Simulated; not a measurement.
# Vibrational modes of TlBi₂

TlBi₂ (space group P6/mmm, No. 191); a = 5.665 Å and c = 3.357 Å. Drawn are three of the zone-centre modes. The arrows give direction and relative size of each atom's displacement. Modes computed with PBEsol, with spin–orbit coupling by linear response (a plane-wave cutoff of 420 eV and 12 × 12 × 16 k-points), at the computed lattice constants.

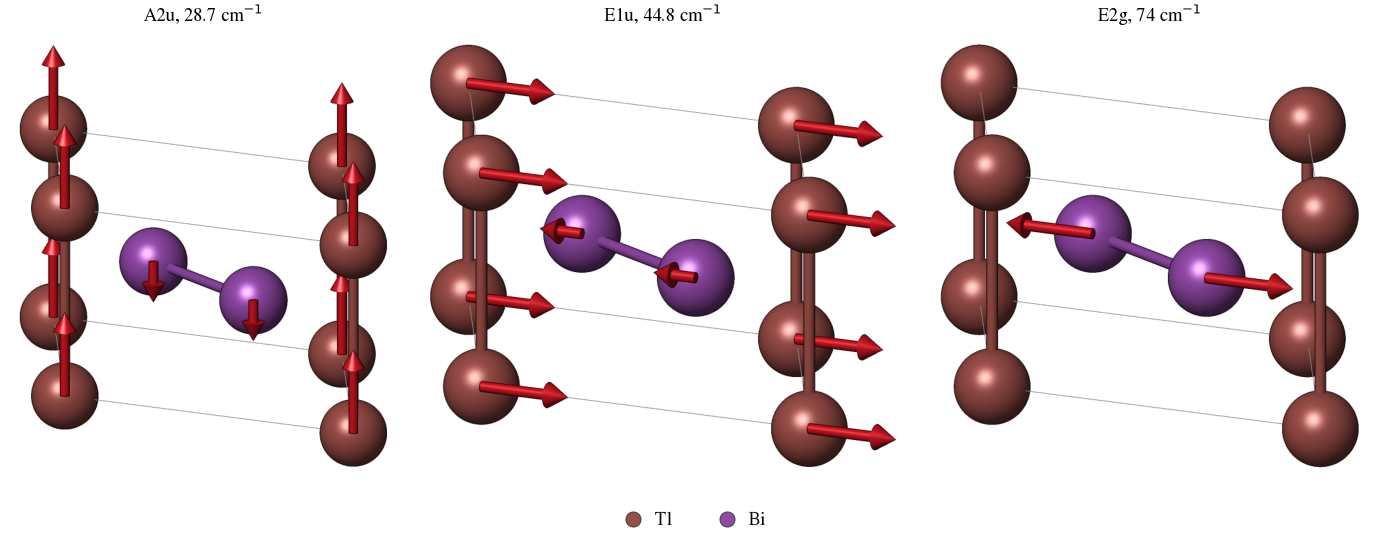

- The A2u mode at 28.7 cm⁻¹: Tl has 67 % of the kinetic energy.
- The E1u mode at 44.8 cm⁻¹ is twofold, so the motion can also point elsewhere; in it Tl has 67 % of the kinetic energy.
- The E2g mode at 74 cm⁻¹ is twofold, so the motion can also point elsewhere; in it only Bi atoms move.

Cost of the run (DFPT phonons, PBEsol, spin-orbit, TlBi2, 3 atoms, k-mesh 12×12×16, cutoff 420 eV): 8.2 min of wall time on 4 threads of Arm Neoverse V2, shared host.
